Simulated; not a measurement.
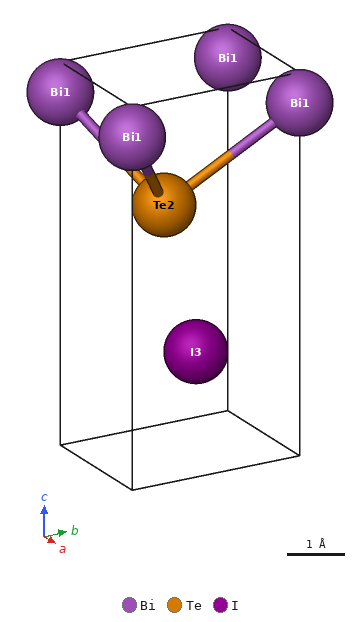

*The structure as given in the input (ball-and-stick view of the cell of the calculation, seen slightly off an axis; atoms are numbered from 1 in the order of the input).*

**Run report: BiTeI, band-structure calculation**

- system: BiTeI (P3m1, 3 atoms in the cell)
- method: DFT PBE, scalar-relativistic, plane waves, PAW, no spin polarisation

The structure derives from a Materials Project entry. Figures and captions count atoms from 1; the log counts them from 0 in places.

## The program's output
```
scf.n_extra_bands = 6 over 24 filled bands (N_el = 48.0): the run solves 30 bands
Engine: dft, x86_64-unknown-linux-gnu
Pseudopotentials: kind: paw
Pseudopotential: Bi, paw, valence charge 15, recommended cutoff 420 eV (normal), Bi.paw
Pseudopotential: Te, paw, valence charge 16, recommended cutoff 420 eV (normal), Te.paw
Pseudopotential: I, paw, valence charge 17, recommended cutoff 420 eV (normal), I.paw
Functional definition: PBE
  parameter kappa = 0.804
  parameter beta = 0.06672455060314922
  exchange = pbe_x(kappa = kappa, mu = beta*pi^2/3)
  correlation = pbe_c(beta = beta)
Crystal: 3 atoms, lattice volume = 115.216 Å³
Basis set: ecut = 420 eV, 2297 PW (Γ), exchange–correlation on 60×60×96 points (8 copies of the dense FFT grid, shifted against one another)
Bands: 30, of which v1, the nominal top of the filled ones, is band 24 counted from 1 (23 counted from 0)
Symmetry: 6 space group operations
Space group: P3m1 (ITA 156), of the structure as read, at distance tolerance 4.9e-5 Å
k-points: 43 of 324 (time reversal used)
Non-local potential: Bi, projectors of the file, l = 0: 2, l = 1: 2, l = 2: 2, l = 3: 2
Non-local potential: Te, projectors of the file, l = 0: 2, l = 1: 2, l = 2: 2, l = 3: 2
Non-local potential: I, projectors of the file, l = 0: 2, l = 1: 2, l = 2: 2, l = 3: 2
PAW form: soft (Blöchl's): semilocal exchange-correlation on the pseudo side does not see the compensation charge
PAW one-centre angular grid: Bi, 590 points (default); XC on 64 Gauss nodes
PAW one-centre angular grid: Te, 590 points (default); XC on 64 Gauss nodes
PAW one-centre angular grid: I, 590 points (default); XC on 64 Gauss nodes
Initial density: superposition of atomic densities (neutral atoms: chi_scale 0, normalization atom), corrected by the library's trained network
Initial wavefunctions: pseudopotential atomic-orbital guess
Functional: x = pbe(κ = 0.804, μ = 0.2195149727645171), c = pbe(β = 0.06672455060314922)
SCF iter   1: F=—  HF=-26890.516325 eV  |F-HF|=—  |Δ(HF+E_count)|=         —  Δρ=1.05e-3  dr2=1.32e-3  ethr=1.77e-3  ⟨swp⟩=9.6  Hψ=6874  notcnv=0
preconditioner: auto → Resta (q_TF=auto, 2.358 Å⁻¹)  ε∞=3.4  [insulator: Δε(μ)=1.212 eV  Ē_g=9.532 eV  σ=0.020 eV  W_gap=1.00  n_scr=22 (ndim 8)  ℏωp=14.7 eV  f_vac=0.058  D(μ)=0.00/eV (n_scr^D=0)  ε∞_Penn≈3.4]
SCF iter   2: F=—  HF=-26890.514451 eV  |F-HF|=—  |Δ(HF+E_count)|=   1.87e-3  Δρ=5.62e-4  dr2=2.74e-4  ethr=2.76e-6  ⟨swp⟩=3.4  Hψ=3550  notcnv=0  defer=74
SCF iter   3: F=—  HF=-26890.514601 eV  |F-HF|=—  |Δ(HF+E_count)|=   1.50e-4  Δρ=2.94e-4  dr2=6.38e-5  ethr=5.71e-7  ⟨swp⟩=2.9  Hψ=2198  notcnv=0  defer=74
SCF iter   4: F=—  HF=-26890.514714 eV  |F-HF|=—  |Δ(HF+E_count)|=   1.14e-4  Δρ=9.05e-5  dr2=1.29e-5  ethr=1.33e-7  ⟨swp⟩=2.0  Hψ=1601  notcnv=0  defer=74
SCF iter   5: F=—  HF=-26890.514724 eV  |F-HF|=—  |Δ(HF+E_count)|=   9.82e-6  Δρ=3.14e-5  dr2=1.41e-6  ethr=2.70e-8  ⟨swp⟩=2.2  Hψ=1734  notcnv=0  defer=74
SCF iter   6: F=—  HF=-26890.514725 eV  |F-HF|=—  |Δ(HF+E_count)|=   4.48e-7  Δρ=8.91e-6  dr2=1.75e-7  ethr=2.93e-9  ⟨swp⟩=2.0  Hψ=2032  notcnv=0  defer=74
SCF iter   7: F=-26890.514725 eV  HF=-26890.514725 eV  |F-HF|=2.41e-9  |Δ(HF+E_count)|=   3.72e-8  Δρ=1.94e-6  dr2=7.66e-9  ethr=2.08e-10  ⟨swp⟩=10.7  Hψ=6375  notcnv=0
SCF 1 converged in 7 iterations: F = -26890.514725 eV  dr2 = 7.66e-9
  greatest PAW one-centre occupation: 0.999 electrons in one spin orbital (limit 2), on the I atom at site 2 (counted from 0), in its partial waves of l = 2
```

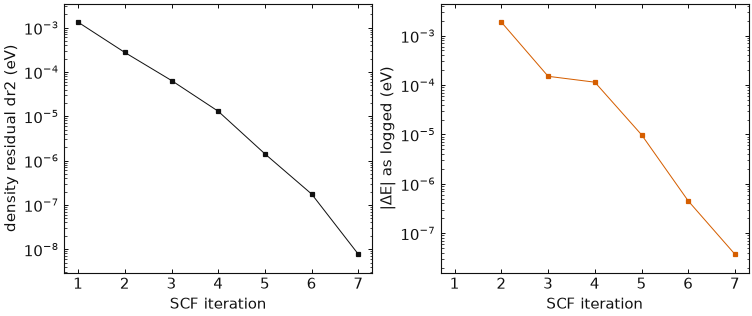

*Convergence of the self-consistent field: density residual dr2 and size of the energy change against the SCF iteration.*

The residual falls at every step.

```
NSCF: frozen V_eff on 111 k-points
SCF converged after 7 iterations
Free energy (F): -26890.514725 eV
Harris-Foulkes:  -26890.514725 eV  (|F-HF|=2.41e-9)
Internal energy: -26890.514725 eV  (E = F + TS)
E sigma→0 (E₀):  -26890.514725 eV
Fermi energy:    7.506398 eV
--- Per-component energies (eV) ---
  E_band       = -788.807886
  E_kinetic    = 669.704541
  E_local      = -5081.066535  (includes V_loc(G=0)·N_el)
  E_nonlocal   = 159.965100
  E_hartree    = 2460.311403
  E_xc         = -403.766065
  E_vxc        = -376.831088  (∫ρ·V_xc dr)
  E_paw        = -20140.618016  (= ΣΔE_a)
  E_vpaw       = -1081.200651  (= ΣTr[D̂ρ^β])
  E_aug_tail   = -0.000616  (compensation charges beyond the density's cutoff)
  E_ewald      = -4555.044538
  E_smearing   = -0.000000  (= −TS)
  E_closure    = 0.000000  (closes the sum)
  Σ components = -26890.514725   (vs F -26890.514725, Δ=0.00e0)
--- Forces (eV/Å), atoms counted from 1 ---
  atom   1  Bi     0.00000000    -0.00000000     0.00059441
  atom   2  Te     0.00000000     0.00000000    -0.00195010
  atom   3  I      0.00000000    -0.00000000     0.00137904
  max |Σ_I F_I| component: 2.34e-5 eV/Å
--- Stress (GPa, compression-positive) ---
        1.097008      -0.000000      -0.000000
       -0.000000       1.097008       0.000000
       -0.000000       0.000000       1.093215
  P = ⅓ Tr σ = 1.0957 GPa (10.957 kbar)
--- Band table (eV; the first three rows and the last of 43) ---
  k-point 0: bands = ["-37.4501", "-37.4400", "-37.4400", "-37.4074", "-37.4074", "-29.1796", "-29.1796", "-29.1641", "-29.1641", "-29.1573", "-15.8422", "-15.8422", "-15.8374", "-15.8320", "-15.8320", "-6.0164", "-4.4901", "-1.6099", "4.9987", "5.6291", "5.6291", "6.0951", "6.0951", "6.1524", "8.5422", "9.0137", "9.0137", "12.8712", "13.2686", "14.1349"]
  k-point 1: bands = ["-37.4501", "-37.4400", "-37.4400", "-37.4074", "-37.4074", "-29.1796", "-29.1796", "-29.1641", "-29.1641", "-29.1573", "-15.8422", "-15.8422", "-15.8374", "-15.8320", "-15.8320", "-5.9571", "-4.6404", "-1.4296", "4.5802", "5.5735", "5.5735", "6.2007", "6.2007", "6.5560", "8.3452", "8.8864", "8.8864", "12.7445", "13.4793", "13.8790"]
  k-point 2: bands = ["-37.4501", "-37.4400", "-37.4400", "-37.4074", "-37.4074", "-29.1796", "-29.1796", "-29.1641", "-29.1641", "-29.1573", "-15.8422", "-15.8422", "-15.8374", "-15.8320", "-15.8320", "-5.8864", "-4.7933", "-1.2520", "4.2620", "5.5314", "5.5314", "6.2970", "6.2970", "6.8985", "8.1143", "8.7596", "8.7596", "12.4897", "13.6640", "13.6640"]
  k-point 42: bands = ["-37.4499", "-37.4400", "-37.4400", "-37.4072", "-37.4071", "-29.1790", "-29.1788", "-29.1644", "-29.1643", "-29.1566", "-15.8470", "-15.8421", "-15.8308", "-15.8306", "-15.8291", "-4.8982", "-3.5369", "-3.1949", "2.9230", "3.3450", "3.3997", "5.9047", "6.1184", "6.4359", "8.9057", "9.4035", "9.8418", "13.6488", "14.0129", "14.0155"]
```

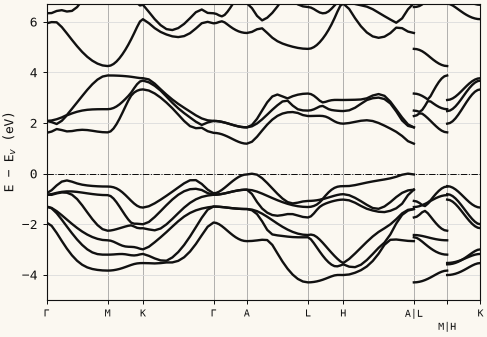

*Band structure along Γ–M–K–Γ–A–L–H–A|L–M|H–K, with energies from the valence-band top.*

There is a gap of 1.18 eV on this path.

This output came from the following input.

## Input
```yaml
crystal:
  lattice:
    - [4.3736566967, 0.0, 0.0]
    - [-2.1868283484, 3.7876978068, 0.0]
    - [0.0, 0.0, 6.9549419047]
  atoms:
    - { symbol: Bi, position: [0.0, 0.0, 0.9210984442] }
    - { symbol: Te, position: [0.6666666667, 0.3333333333, 0.6750270808] }
    - { symbol: I, position: [0.3333333333, 0.6666666667, 0.2231744651] }
basis:
  ecutwfc: 420
kpoints:
  mp_grid: { grid: [9, 9, 4] }
  band_path:
    path:
      - [[0.0, 0.0, 0.0], [0.5, 0.0, 0.0], [0.33333333, 0.33333333, 0.0], [0.0, 0.0, 0.0], [0.0, 0.0, 0.5], [0.5, 0.0, 0.5], [0.33333333, 0.33333333, 0.5], [0.0, 0.0, 0.5]]
      - [[0.5, 0.0, 0.5], [0.5, 0.0, 0.0]]
      - [[0.33333333, 0.33333333, 0.5], [0.33333333, 0.33333333, 0.0]]
    npoints: 12
hamiltonian:
  xc: pbe
scf:
  occupations: { method: gaussian, width: 0.02 }
  n_extra_bands: 6
output:
  forces: true
  stress: true
  eigenvalues: true
```

Launch command:
```bash
dft run input.yaml --threads 4 --pin off --max-ram 10240MiB --backend cpu --events-out ev --progress --plain --runs-dir out
```

## Key numbers

- outcome: converged
- space group (tolerance 0.01 Å): P3m1 (156)
- electrons treated: 48
- free energy: −26890.5147 eV
- Fermi energy: 7.506 eV
- gap on the k-point mesh: 1.22 eV
- gap on the band path: 1.18 eV
- pressure: 1.10 GPa
- largest force (length of the vector): 0.002 eV/Å
- hardware: 4 threads of Intel Xeon @ 2.50GHz (Skylake/Cascade Lake), 189 GiB of memory available, shared host
- wall time: 28 s (CPU time 70 s)
- peak memory: 0.55 GiB

Spin–orbit coupling is left out, which matters for Bi.
